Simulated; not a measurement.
# Energy of BN along a strain of the cell

System: BN (Cm, 2 atoms in the cell).
Method: DFT PBE+D3(BJ), scalar-relativistic, plane waves, PAW, PAW set soft_1, no spin polarisation.

The 5 runs differ only in the geometry, by a strain of the cell at fixed fractional positions. Against run 3, the strain is εxx = −0.03 η, εxy = −0.02 η, εxz = η, εyy = −0.01 η, εyz = 0.58 η and εzz = −0.04 η. The structure derives from a Materials Project entry.

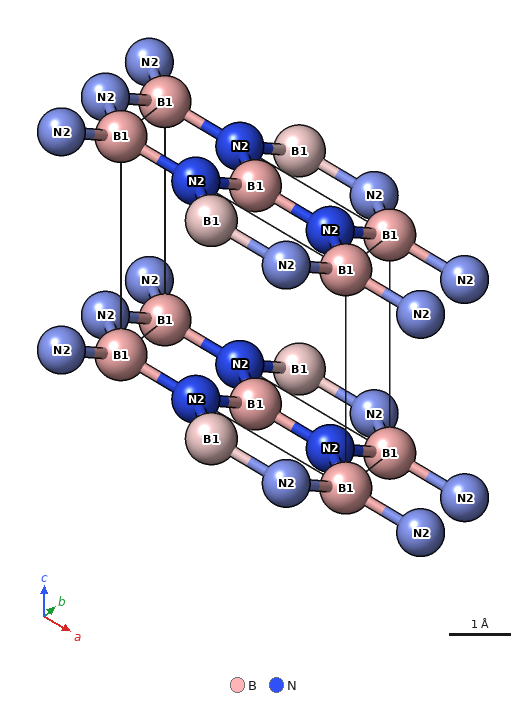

Figure 1. The structure of run 3 (ball-and-stick view of the cell 2 times as large as that of the calculation, set on its symmetry axes, seen slightly off an axis; neighbours outside the cell are drawn fainter; atoms are numbered from 1 in the order of the input).

## Input of run 3
```yaml
crystal:
  lattice:
    - [1.3574154797, 0.7837041926, 3.3485766993]
    - [-1.148214581, 0.7837041926, 3.2690484245]
    - [0.1046004494, -1.3862350925, 3.2690484245]
  atoms:
    - { symbol: B, position: [0.9996948958, 0.9996948958, 0.9996948958] }
    - { symbol: "N", position: [0.3327381042, 0.3327381042, 0.3327381042] }
basis:
  ecutwfc: 520.0
kpoints:
  mp_grid: { grid: [12, 12, 12] }
hamiltonian:
  xc: pbe
  pseudopotentials: { kind: paw, paw: { folder: soft_1 } }
  dispersion: d3bj
scf:
  occupations: { method: gaussian, width: 0.05 }
output:
  forces: true
  stress: true
  eigenvalues: true
```

Command:
```bash
dft run input.yaml --threads 1 --pin off --max-ram 2048MiB --backend cpu --events-out ev --progress --plain --runs-dir out
```

Lattice vectors (Å) and fractional positions of run 3:
```
   1.357415    0.783704    3.348577
  -1.148215    0.783704    3.269048
   0.104600   -1.386235    3.269048
B   0.999695  0.999695  0.999695
N   0.332738  0.332738  0.332738
```

Run 2 differs from it as follows:
```diff
-    - [1.3574154797, 0.7837041926, 3.3485766993]
-    - [-1.148214581, 0.7837041926, 3.2690484245]
-    - [0.1046004494, -1.3862350925, 3.2690484245]
+    - [1.148214581, 0.6629219974, 3.2425389995]
+    - [-1.3574154797, 0.6629219974, 3.3220672743]
+    - [-0.1046004494, -1.5070172877, 3.3220672743]
```

## Results, with one run withheld

| run | strain parameter η (%) | free energy per atom, from the lowest run given (meV) | pressure (GPa) | gap on the mesh (eV) |
| --- | --- | --- | --- | --- |
| 1 | −9.5391 | 3.75 | −0.80 | 3.63 |
| 2 | −6.3565 | ? | ? | ? |
| 3 | 0.0000 | 0.00 | −0.23 | 3.87 |
| 4 | 3.1826 | 1.49 | −0.87 | 3.59 |
| 5 | 6.3608 | 3.47 | −1.95 | 3.43 |

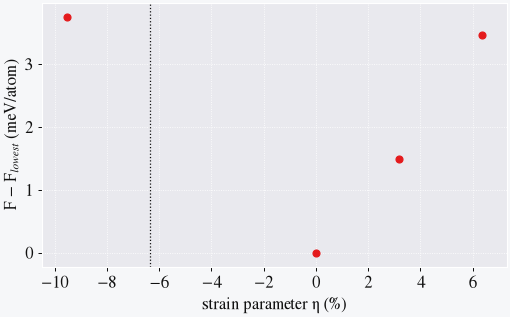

Figure 2. Free energy per atom of the runs given; the dotted line marks run 2.

Estimate the energy of run 2 from the others.

A quadratic polynomial in the coordinate, fitted to the 4 runs given, misses them by at most 0.22 meV per atom. With x = η − 0.0011, it reads F = 0.14555 + 0.17138 x + 0.057407 x² (meV per atom). At run 2 it gives 1.38 meV per atom, and the run itself gives 0.29. The fit has its minimum at η = −1.4916 %. So low a polynomial doesn't follow these energies more closely. The gap on the mesh lies between 3.43 eV (run 5) and 3.95 eV (run 2); run 2 has 3.95 eV. These are gaps of this functional on this mesh, which can miss the band edges; they aren't the measured gap.

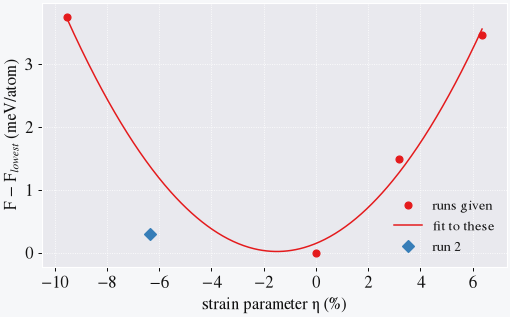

Figure 3. The fit and the withheld run.

## Output, shortened to warnings, some set-up lines, iterations and results (run 2)
```
Basis set: ecut = 520 eV, 487 PW (Γ), FFT grids on a1−a3, a2−a3, a1, exchange–correlation on 40×40×54 points (8 copies of the dense FFT grid, shifted against one another)
Symmetry: 2 space group operations
k-points: 476 of 1728 (time reversal used)
Initial density: superposition of atomic densities (chi_scale 0.1, normalization cell, long waves kept (reshape's long-wave potential 0.01 eV rms))
[...]
SCF iter   1: F=—  HF=-544.013560 eV  |F-HF|=—  |Δ(HF+E_count)|=         —  Δρ=1.46e-1  dr2=3.76e0  ethr=3.10e-3  ⟨swp⟩=4.2  Hψ=25790  notcnv=0
SCF iter   2: F=—  HF=-542.824490 eV  |F-HF|=—  |Δ(HF+E_count)|=    1.19e0  Δρ=7.04e-2  dr2=4.82e-1  ethr=3.10e-3  ⟨swp⟩=3.0  Hψ=12918  notcnv=0
SCF iter   3: F=—  HF=-542.701917 eV  |F-HF|=—  |Δ(HF+E_count)|=   1.23e-1  Δρ=2.35e-2  dr2=5.70e-2  ethr=3.10e-3  ⟨swp⟩=2.3  Hψ=8539  notcnv=0
SCF iter   4: F=—  HF=-542.695192 eV  |F-HF|=—  |Δ(HF+E_count)|=   6.72e-3  Δρ=8.42e-3  dr2=7.13e-3  ethr=7.13e-4  ⟨swp⟩=2.0  Hψ=7056  notcnv=0
SCF iter   5: F=—  HF=-542.694893 eV  |F-HF|=—  |Δ(HF+E_count)|=   2.99e-4  Δρ=1.28e-3  dr2=1.55e-4  ethr=8.91e-5  ⟨swp⟩=2.9  Hψ=7305  notcnv=0
SCF iter   6: F=—  HF=-542.694923 eV  |F-HF|=—  |Δ(HF+E_count)|=   3.06e-5  Δρ=1.42e-4  dr2=2.28e-6  ethr=1.94e-6  ⟨swp⟩=2.0  Hψ=5693  notcnv=0
SCF iter   7: F=—  HF=-542.694924 eV  |F-HF|=—  |Δ(HF+E_count)|=   3.46e-7  Δρ=5.98e-6  dr2=4.35e-9  ethr=1.25e-9  ⟨swp⟩=3.9  Hψ=21071  notcnv=0
SCF iter   8: F=-542.694924 eV  HF=-542.694924 eV  |F-HF|=9.69e-11  |Δ(HF+E_count)|=   4.19e-9  Δρ=9.57e-7  dr2=1.78e-10  ethr=5.44e-11  ⟨swp⟩=1.8  Hψ=12104  notcnv=0
SCF 1 converged in 8 iterations: F = -542.694924 eV  dr2 = 1.78e-10
SCF converged after 8 iterations
Free energy (F): -542.694924 eV
Harris-Foulkes:  -542.694924 eV  (|F-HF|=9.69e-11)
Internal energy: -542.694924 eV  (E = F + TS)
E sigma→0 (E₀):  -542.694924 eV
Fermi energy:    6.893682 eV
--- Per-component energies (eV) ---
  E_band       = -18.343155
  E_kinetic    = 181.284132
  E_local      = -324.652214  (includes V_loc(G=0)·N_el)
  E_nonlocal   = 43.137554
  E_hartree    = 109.548740
  E_xc         = -91.966179
  E_vxc        = -113.429298  (∫ρ·V_xc dr)
  E_paw        = -207.031754  (= ΣΔE_a)
  E_vpaw       = -23.780755  (= ΣTr[D̂ρ^β])
  E_aug_tail   = -0.000029  (compensation charges beyond the density's cutoff)
  E_ewald      = -252.730000
  E_disp       = -0.285174  (pairwise vdW)
  E_smearing   = -0.000000  (= −TS)
  E_closure    = -0.000000  (closes the sum)
  Σ components = -542.694924   (vs F -542.694924, Δ=0.00e0)
--- Forces (eV/Å), atoms counted from 1 ---
  atom   1  B     -0.00574985    -0.00331967    -0.00245446
  atom   2  N      0.00575107     0.00332038     0.00249071
  max |Σ_I F_I| component: 3.62e-5 eV/Å
--- Stress (GPa, compression-positive) ---
       -0.449407      -0.024392       0.432747
       -0.024392      -0.421241       0.249847
        0.432759       0.249854       0.196461
  P = ⅓ Tr σ = -0.2247 GPa (-2.247 kbar)
```

Timing: 5 timed runs behind this (PBE+D3(BJ) single point; inputs of 2 atoms) needed 8.6 to 9.2 s of wall time each (median 9 s), on one thread of Intel Xeon Platinum 8375C (Ice Lake). The hosts were shared, so the times are rough. The program was a development build.
